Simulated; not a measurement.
# Geometry relaxation, with input and output: WHSe2 (part 1 of 3)

- system: WHSe2 (slab, 4 atoms in the cell)
- method: DFT PBE+D3(BJ), scalar-relativistic, plane waves, PAW, PAW set soft_1, spin-polarised

The structure derives from an entry of the Crystallography Open Database. The input holds or restrains some coordinates. Figures and captions count atoms from 1; the log counts them from 0 in places.

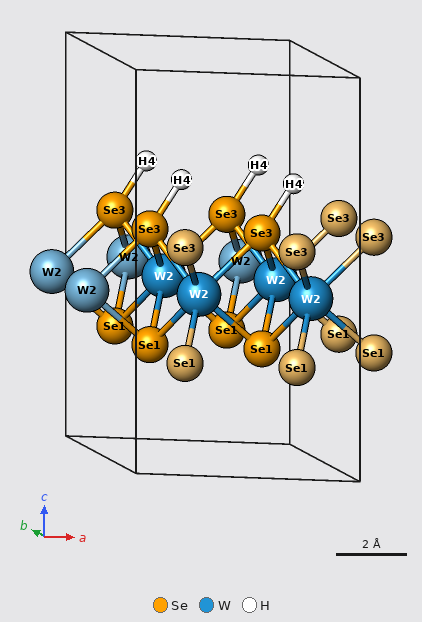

Figure 1. The structure as given in the input (ball-and-stick view of the 2 × 2 repeat of the cell, with the vacuum cut short, seen slightly off an axis; neighbours outside the cell are drawn fainter; atoms are numbered from 1 in the order of the input).

Input file:
```yaml
crystal:
  lattice:
    - [3.2854926884, 0.0, 0.0]
    - [-1.6427463442, 2.8453201321, 0.0]
    - [0.0, 0.0, 18.8693233336]
  atoms:
    - { symbol: Se, position: [0.3333333333, 0.6666666667, 0.2119842842] }
    - { symbol: W, position: [0.6666666667, 0.3333333333, 0.3012647336] }
    - { symbol: Se, position: [0.3333333333, 0.6666666667, 0.390545183] }
    - { symbol: H, position: [0.6666666667, 0.8333333333, 0.4639066906], spin: 1.0 }
basis:
  ecutwfc: 420
kpoints:
  mp_grid: { grid: [9, 9, 1] }
hamiltonian:
  xc: pbe
  pseudopotentials: { kind: paw, paw: { folder: soft_1 } }
  dispersion: d3bj
scf:
  occupations: { method: gaussian, width: 0.05 }
output:
  forces: true
  eigenvalues: true
  populations: true
magnetization:
  spin_polarized: true
relax:
  adjacent_minimum: "off"
  f_tol: 0.025
  max_steps: 16
  constraints: [{ sites: [0, 1, 2] }, { sites: [3], fix: xy }]
efield:
  axis: 3
  dipole_correction: true
  ramp_width: 0.04
```

Machine: 1 thread of Arm Neoverse V1, 24 GiB of memory available, shared host.

Run as:
```bash
dft run input.yaml --threads 1 --pin off --max-ram 3072MiB --backend cpu --events-out ev --progress --plain --runs-dir out
```

What the program printed:
```
Engine: dft, aarch64-unknown-linux-gnu
Pseudopotentials: kind: paw
Pseudopotential: Se, paw, valence charge 16, recommended cutoff 420 eV (normal), [file]
Pseudopotential: W, paw, valence charge 14, recommended cutoff 420 eV (normal), [file]
Pseudopotential: H, paw, valence charge 1, recommended cutoff 420 eV (normal), [file]
Functional definition: PBE
  parameter kappa = 0.804
  parameter beta = 0.06672455060314922
  exchange = pbe_x(kappa = kappa, mu = beta*pi^2/3)
  correlation = pbe_c(beta = beta)
Crystal: 4 atoms, lattice volume = 176.396 Å³
Basis set: ecut = 420 eV, 3519 PW (Γ), exchange–correlation on 48×48×256 points (8 copies of the dense FFT grid, shifted against one another)
Bands: 29, of which v1, the nominal top of the filled ones, is band 24 counted from 1 (23 counted from 0)
Symmetry: 2 space group operations
k-points: 25 of 81 (time reversal used)
Non-local potential: Se, projectors of the file, l = 0: 2, l = 1: 2, l = 2: 3, l = 3: 1
Non-local potential: W, projectors of the file, l = 0: 3, l = 1: 2, l = 2: 2, l = 3: 1
Non-local potential: H, projectors of the file, l = 0: 2, l = 1: 1
PAW form: soft (Blöchl's): semilocal exchange-correlation on the pseudo side does not see the compensation charge
PAW one-centre angular grid: Se, 590 points (default); XC on 64 Gauss nodes
PAW one-centre angular grid: W, 590 points (default); XC on 64 Gauss nodes
PAW one-centre angular grid: H, 110 points (default); XC on 64 Gauss nodes
Initial density: superposition of atomic densities (neutral atoms: chi_scale 0, normalization atom)
Starting moments: Σ|m| = 1 μB on 1 of 4 sites
Initial wavefunctions: pseudopotential atomic-orbital guess
Functional: x = pbe(κ = 0.804, μ = 0.2195149727645171), c = pbe(β = 0.06672455060314922)
iter 1 solved again at ethr=3.05e-3 eV; its pass at ethr=3.10e-3 eV (dr2=1.43e0 eV) is discarded
SCF iter   1: F=—  HF=-21340.600369 eV  |F-HF|=—  |Δ(HF+E_count)|=         —  Δρ=1.37e-2 (↑1.16e-2 ↓1.37e-2)  dr2=1.45e0  dr2_m=9.63e-2  M=0.711 μB ∫|m|=0.767 μB  β_m=0.30  ethr=3.05e-3  p=-0.000 e·Å  D=-9.59e-7 V/Å  ΔV_dip=0.00 eV  dr2_dipole=5.67e-2  V_vac-E_F(+/−)=5.10/5.10 eV  ⟨swp⟩=1.0  Hψ=8943  notcnv=0
efield: sawtooth ramp at fractional position 0.8179 (placed from the atoms, in the widest stretch of the axis that holds none; the zero of the levels goes with the place), width 0.0400; the density the first Hamiltonian is built on has a dipole p = -0.000 e·Å; the dipole correction subtracts the counter field D = -9.59e-7 V/Å, which shifts the + side's vacuum level by +0.00 eV against the − side's; the planar-averaged density in the ramp window peaks in size at 1.6e-6 e/Å³
preconditioner: auto → none  [insulator: Δε(μ)=0.206 eV  Ē_g=9.191 eV  σ=0.050 eV  W_gap=0.52  n_scr=12 (ndim 8)  ℏωp=12.2 eV  f_vac=0.606  D(μ)=1.78/eV (n_scr^D=8)  ε∞_Penn≈2.8]
SCF iter   2: F=—  HF=-21340.817367 eV  |F-HF|=—  |Δ(HF+E_count)|=   2.17e-1  Δρ=1.54e-2 (↑8.30e-3 ↓1.54e-2)  dr2=3.02e0  dr2_m=7.21e-2  M=0.638 μB ∫|m|=0.675 μB  β_m=0.30  ethr=3.05e-3  p=0.100 e·Å  D=1.02e-1 V/Å  ΔV_dip=-1.93 eV  dr2_dipole=7.97e-1  V_vac-E_F(+/−)=3.41/5.34 eV  ⟨swp⟩=3.5  Hψ=3490  notcnv=0  defer=31  κ⁻¹=1.0e0(r=1)
SCF iter   3: F=—  HF=-21340.684550 eV  |F-HF|=—  |Δ(HF+E_count)|=   1.33e-1  Δρ=1.02e-2 (↑6.77e-3 ↓1.02e-2)  dr2=4.83e-1  dr2_m=4.99e-2  M=0.586 μB ∫|m|=0.628 μB  β_m=0.30  ethr=3.05e-3  p=-0.028 e·Å  D=-2.82e-2 V/Å  ΔV_dip=0.53 eV  dr2_dipole=8.67e-2  V_vac-E_F(+/−)=4.60/4.07 eV  ⟨swp⟩=3.0  Hψ=2189  notcnv=0  defer=52  κ⁻¹=3.6e-2(r=2)
SCF iter   4: F=—  HF=-21340.708451 eV  |F-HF|=—  |Δ(HF+E_count)|=   2.39e-2  Δρ=8.16e-3 (↑5.13e-3 ↓8.16e-3)  dr2=2.21e-1  dr2_m=3.74e-2  M=0.525 μB ∫|m|=0.564 μB  β_m=0.30  ethr=1.03e-3  p=0.017 e·Å  D=1.73e-2 V/Å  ΔV_dip=-0.33 eV  dr2_dipole=2.76e-2  V_vac-E_F(+/−)=4.43/4.76 eV  ⟨swp⟩=2.8  Hψ=2120  notcnv=0  defer=53  κ⁻¹=9.2e-3(r=3)
SCF iter   5: F=—  HF=-21340.720272 eV  |F-HF|=—  |Δ(HF+E_count)|=   1.18e-2  Δρ=5.28e-3 (↑4.22e-3 ↓5.28e-3)  dr2=2.22e-2  dr2_m=2.92e-2  M=0.466 μB ∫|m|=0.504 μB  β_m=0.30  ethr=4.70e-4  p=-0.010 e·Å  D=-1.01e-2 V/Å  ΔV_dip=0.19 eV  dr2_dipole=2.24e-3  V_vac-E_F(+/−)=4.35/4.16 eV  ⟨swp⟩=2.1  Hψ=2006  notcnv=0  defer=52  κ⁻¹=2.7e-3(r=4)
SCF iter   6: F=—  HF=-21340.745790 eV  |F-HF|=—  |Δ(HF+E_count)|=   2.55e-2  Δρ=4.03e-3 (↑3.85e-3 ↓4.03e-3)  dr2=2.51e-3  dr2_m=2.39e-2  M=0.377 μB ∫|m|=0.417 μB  β_m=0.30  ethr=4.72e-5  p=-0.001 e·Å  D=-9.37e-4 V/Å  ΔV_dip=0.02 eV  dr2_dipole=3.17e-6  V_vac-E_F(+/−)=4.23/4.22 eV  ⟨swp⟩=2.0  Hψ=2199  notcnv=0  defer=52  κ⁻¹=2.8e-4(r=5)
SCF iter   7: F=—  HF=-21340.767541 eV  |F-HF|=—  |Δ(HF+E_count)|=   2.18e-2  Δρ=3.56e-3 (↑3.55e-3 ↓3.56e-3)  dr2=5.33e-4  dr2_m=2.02e-2  M=0.292 μB ∫|m|=0.335 μB  β_m=0.30  ethr=5.34e-6  p=0.001 e·Å  D=1.53e-3 V/Å  ΔV_dip=-0.03 eV  dr2_dipole=1.53e-5  V_vac-E_F(+/−)=4.21/4.24 eV  ⟨swp⟩=2.3  Hψ=2030  notcnv=0  defer=52  κ⁻¹=1.2e-5(r=6)
SCF iter   8: F=—  HF=-21340.785172 eV  |F-HF|=—  |Δ(HF+E_count)|=   1.76e-2  Δρ=3.23e-3 (↑3.23e-3 ↓3.12e-3)  dr2=1.20e-4  dr2_m=1.63e-2  M=0.229 μB ∫|m|=0.274 μB  β_m=0.30  ethr=1.13e-6  p=0.001 e·Å  D=6.58e-4 V/Å  ΔV_dip=-0.01 eV  dr2_dipole=4.34e-6  V_vac-E_F(+/−)=4.23/4.25 eV  ⟨swp⟩=3.0  Hψ=2191  notcnv=0  defer=52  κ⁻¹=1.7e-6(r=7)
SCF iter   9: F=—  HF=-21340.798818 eV  |F-HF|=—  |Δ(HF+E_count)|=   1.36e-2  Δρ=2.79e-3 (↑2.79e-3 ↓2.73e-3)  dr2=2.98e-5  dr2_m=1.23e-2  M=0.183 μB ∫|m|=0.228 μB  β_m=0.30  ethr=2.55e-7  p=-0.001 e·Å  D=-5.25e-4 V/Å  ΔV_dip=0.01 eV  dr2_dipole=2.88e-6  V_vac-E_F(+/−)=4.24/4.23 eV  ⟨swp⟩=3.0  Hψ=2432  notcnv=0  defer=52  κ⁻¹=6.5e-7(r=8)
SCF iter  10: F=—  HF=-21340.809102 eV  |F-HF|=—  |Δ(HF+E_count)|=   1.03e-2  Δρ=2.49e-3 (↑2.49e-3 ↓2.42e-3)  dr2=7.67e-5  dr2_m=9.74e-3  M=0.138 μB ∫|m|=0.182 μB  β_m=0.30  ethr=3.32e-8  p=-0.000 e·Å  D=-2.56e-4 V/Å  ΔV_dip=0.00 eV  dr2_dipole=2.01e-7  V_vac-E_F(+/−)=4.24/4.23 eV  ⟨swp⟩=15.4  Hψ=8403  notcnv=0  κ⁻¹=1.6e-6(r=8)
SCF iter  11: F=—  HF=-21340.817239 eV  |F-HF|=—  |Δ(HF+E_count)|=   8.14e-3  Δρ=2.26e-3 (↑2.26e-3 ↓2.16e-3)  dr2=3.20e-4  dr2_m=7.77e-3  M=0.096 μB ∫|m|=0.141 μB  β_m=0.46  ethr=6.33e-8  p=-0.000 e·Å  D=-2.52e-4 V/Å  ΔV_dip=0.00 eV  dr2_dipole=4.57e-9  V_vac-E_F(+/−)=4.23/4.22 eV  ⟨swp⟩=3.3  Hψ=3100  notcnv=0
Mixer restart at iter 11: flushing history
spin-set hold released at iteration 11 (site moments contracting): the magnetisation degrees of freedom join the quasi-Newton model from the next iteration; the mixer history was flushed
SCF iter  12: F=—  HF=-21340.826347 eV  |F-HF|=—  |Δ(HF+E_count)|=   9.11e-3  Δρ=1.71e-3 (↑1.71e-3 ↓1.63e-3)  dr2=2.24e-4  dr2_m=4.41e-3  M=0.066 μB ∫|m|=0.103 μB  β_m=1.20  ethr=6.33e-8  p=-0.000 e·Å  D=-2.81e-4 V/Å  ΔV_dip=0.01 eV  dr2_dipole=2.85e-6  V_vac-E_F(+/−)=4.22/4.22 eV  ⟨swp⟩=3.9  Hψ=3244  notcnv=0  defer=4  κ⁻¹=1.0e0(r=1)
density mixer auto → broyden: gapped, with few screened modes (density of states about μ 0.67 of a free-electron gas's, 12 screened modes)
SCF iter  13: F=—  HF=-21340.836689 eV  |F-HF|=—  |Δ(HF+E_count)|=   1.03e-2  Δρ=2.97e-4 (↑1.86e-4 ↓2.97e-4)  dr2=1.40e-3  dr2_m=4.82e-5  M=0.002 μB ∫|m|=0.007 μB  β_m=0.50  ethr=6.33e-8  p=-0.003 e·Å  D=-2.82e-3 V/Å  ΔV_dip=0.05 eV  dr2_dipole=2.64e-4  V_vac-E_F(+/−)=4.19/4.14 eV  ⟨swp⟩=5.2  Hψ=4226  notcnv=0  defer=10  κ⁻¹=5.3e-2(r=2)
SCF iter  14: F=—  HF=-21340.836666 eV  |F-HF|=—  |Δ(HF+E_count)|=   2.25e-5  Δρ=2.11e-4 (↑1.74e-4 ↓2.11e-4)  dr2=3.42e-4  dr2_m=4.88e-5  M=-0.000 μB ∫|m|=0.005 μB  β_m=0.41  ethr=6.33e-8  p=0.000 e·Å  D=1.23e-4 V/Å  ΔV_dip=-0.00 eV  dr2_dipole=1.18e-4  V_vac-E_F(+/−)=4.19/4.19 eV  ⟨swp⟩=3.0  Hψ=2621  notcnv=0  defer=34  κ⁻¹=1.3e-2(r=3)
SCF iter  15: F=—  HF=-21340.836680 eV  |F-HF|=—  |Δ(HF+E_count)|=   1.34e-5  Δρ=1.70e-4 (↑1.57e-4 ↓1.70e-4)  dr2=2.69e-5  dr2_m=3.86e-5  M=0.001 μB ∫|m|=0.006 μB  β_m=0.30  ethr=6.33e-8  p=-0.001 e·Å  D=-1.07e-3 V/Å  ΔV_dip=0.02 eV  dr2_dipole=9.06e-7  V_vac-E_F(+/−)=4.20/4.18 eV  ⟨swp⟩=2.0  Hψ=1789  notcnv=0  defer=38  κ⁻¹=1.5e-3(r=4)
SCF iter  16: F=—  HF=-21340.836750 eV  |F-HF|=—  |Δ(HF+E_count)|=   7.05e-5  Δρ=1.33e-4 (↑1.17e-4 ↓1.33e-4)  dr2=5.41e-6  dr2_m=2.40e-5  M=0.004 μB ∫|m|=0.008 μB  β_m=0.30  ethr=3.32e-8  p=-0.001 e·Å  D=-9.26e-4 V/Å  ΔV_dip=0.02 eV  dr2_dipole=3.72e-7  V_vac-E_F(+/−)=4.19/4.18 eV  ⟨swp⟩=10.3  Hψ=6042  notcnv=0  κ⁻¹=6.9e-4(r=5)
SCF iter  17: F=—  HF=-21340.836855 eV  |F-HF|=—  |Δ(HF+E_count)|=   1.05e-4  Δρ=5.09e-5 (↑5.09e-5 ↓4.63e-5)  dr2=4.05e-7  dr2_m=3.76e-6  M=0.004 μB ∫|m|=0.005 μB  β_m=0.70  ethr=1.15e-8  p=-0.001 e·Å  D=-1.07e-3 V/Å  ΔV_dip=0.02 eV  dr2_dipole=1.18e-8  V_vac-E_F(+/−)=4.19/4.17 eV  ⟨swp⟩=8.6  Hψ=6527  notcnv=0  κ⁻¹=1.4e-4(r=6)
SCF iter  18: F=—  HF=-21340.836868 eV  |F-HF|=—  |Δ(HF+E_count)|=   1.27e-5  Δρ=1.18e-5 (↑1.18e-5 ↓1.02e-5)  dr2=2.47e-7  dr2_m=1.29e-7  M=0.001 μB ∫|m|=0.001 μB  β_m=0.30  ethr=8.62e-10  p=-0.001 e·Å  D=-1.07e-3 V/Å  ΔV_dip=0.02 eV  dr2_dipole=3.27e-9  V_vac-E_F(+/−)=4.19/4.17 eV  ⟨swp⟩=6.9  Hψ=5751  notcnv=0  κ⁻¹=3.9e-5(r=7)
SCF iter  19: F=—  HF=-21340.836868 eV  |F-HF|=—  |Δ(HF+E_count)|=   3.06e-7  Δρ=5.45e-6 (↑4.47e-6 ↓5.45e-6)  dr2=2.06e-8  dr2_m=2.96e-8  M=-0.000 μB ∫|m|=0.000 μB  β_m=1.20  ethr=5.26e-10  p=-0.001 e·Å  D=-1.05e-3 V/Å  ΔV_dip=0.02 eV  dr2_dipole=5.32e-10  V_vac-E_F(+/−)=4.19/4.17 eV  ⟨swp⟩=4.6  Hψ=4594  notcnv=0  κ⁻¹=1.3e-6(r=8)
SCF iter  20: F=-21340.836868 eV  HF=-21340.836868 eV  |F-HF|=5.87e-9  |Δ(HF+E_count)|=   7.55e-8  Δρ=1.64e-6 (↑1.64e-6 ↓1.60e-6)  dr2=9.23e-10  dr2_m=3.95e-9  M=0.000 μB ∫|m|=0.000 μB  ethr=4.38e-11  p=-0.001 e·Å  D=-1.05e-3 V/Å  ΔV_dip=0.02 eV  dr2_dipole=7.61e-11  V_vac-E_F(+/−)=4.19/4.17 eV  ⟨swp⟩=2.7  Hψ=3062  notcnv=0
WARN: the starting moments were not kept: the SCF closed with an absolute magnetisation of 2.1e-4 μB, where they sum to 1 μB in size (1 site). That is at most 0.1 of that sum. Measured as dr2_m measures the in/out step, that magnetisation stands 7.4e-9 eV from none, at or under the dr2_threshold of 1.6e-5 eV: it is no larger than a step whose dr2_m would equal this threshold. The system may hold no moment; this SCF shows only that its start led to no more than that. To try another start: raise the starting moments (crystal.atoms[].spin, magnetization.per_species, magnetization.initial_magnetization, or on a non-collinear deck that types none of these the spinor_matrix: blocks that start its atoms; where the total moment is fixed, keep their sum and leave initial_magnetization as it is; typed ones take the place of any that the run laid by itself, positive ones on a crystal's lanthanoids without a Hubbard term where scf.initial_density.shell_occupations: [] is typed) or, if the notice of its spin-set hold's release reads "site moments contracting" or "site moments show no strong build", lengthen the hold (scf.mixing.spin_hold: { on: { confirm: 4 } }). Each may lead to a state that holds a moment. A second SCF, from the converged charge density, with the starting moments and any scf.initial_density.shell_occupations laid on it anew, would have followed, and was not run: the deck does not ask for one (magnetization.retry_lost_moments is false, the default). To let it run, set magnetization.retry_lost_moments: true and run the deck again, where that key's refused combinations let it; where memory then withholds it, that run's warning says so.
SCF 1 converged in 20 iterations: F = -21340.836868 eV  dr2 = 9.23e-10
  greatest PAW one-centre occupation: 1.000 electrons in one spin orbital (limit 2), on the Se atom at site 2 (counted from 0), in its partial waves of l = 2
relax step   1: F+E_penalty+E_count = -21340.83686813 eV  Δ(F+E_penalty+E_count) = +0.000e0 eV  max|allowed force component| = 3.820e-1 eV/Å  Δτ_max = 0.0000 Å  (20 SCF iters, dr2 threshold 1.56e-5 eV, accepted)
Initial density: handed on by an earlier stage of this run
Starting moments: Σ|m| = 1 μB on 1 of 4 sites; this step starts from the density that it was given
Initial wavefunctions: those handed on with the density
iter 1 solved again at ethr=1.23e-5 eV; its pass at ethr=3.10e-3 eV (dr2=5.78e-3 eV) is discarded
```
